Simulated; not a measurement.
System: BeZn$_{3}$Se$_{4}$, space group Pmm2, 8 atoms in the cell.

Space group Pmm2 (No. 25). a = 3.945 Å, b = 7.905 Å, c = 5.609 Å, α = 90.00°, β = 90.00°, γ = 90.00°
```tsv
atom	site	symmetry	x	y	z
Be	1c	mm2	0.5000	0.0000	0.5048
Zn	2g	m..	0.0000	0.7624	0.0004
Zn	1d	mm2	0.5000	0.5000	0.4983
Se	2h	m..	0.5000	0.7667	0.7358
Se	1a	mm2	0.0000	0.0000	0.2872
Se	1b	mm2	0.0000	0.5000	0.2373
```

Method: DFT PBE, scalar-relativistic, plane waves, PAW, no spin polarisation, 8×4×6 k mesh, 420 eV cutoff, Gaussian smearing of 0.02 eV.

What will the band structure and density of states look like? The path is Γ–X–S–Y–Γ–Z–U–R–T–Z|X–U|Y–T|S–R.

The material is gapped. The gap along this path is 1.65 eV and direct: both edges lie at Γ. The top valence level at Γ is a single band, not degenerate (spin aside). The next level lies only 0.06 eV lower. The top valence band spans 1.8 eV and the lowest conduction band 2.3 eV. The direct gaps are 3.34 eV at Y, 3.33 eV at Z and 1.65 eV at Γ.

The structure is an invented one, so it need not be a known or stable phase.

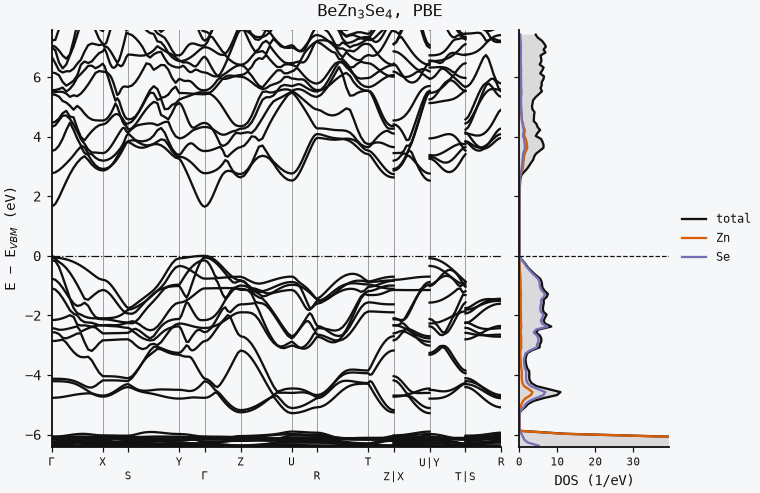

Band structure and density of states. Energies are counted from the top of the valence band. The partial curves are projected on Löwdin-orthogonalised atomic shells; they sum to less than the total at higher energies, where shells without a projector contribute.

Cost: the PBE single point behind this (8 atoms in its input) needed 10 min on one thread of AMD EPYC 7R43 (Zen 3), with a peak memory of 1.4 GiB. Launch command: `dft run input.yaml --threads 1 --pin off --max-ram 2560MiB --backend cpu --events-out ev --progress --plain --runs-dir out`. The host was shared, so the time is rough. The program was a development build.
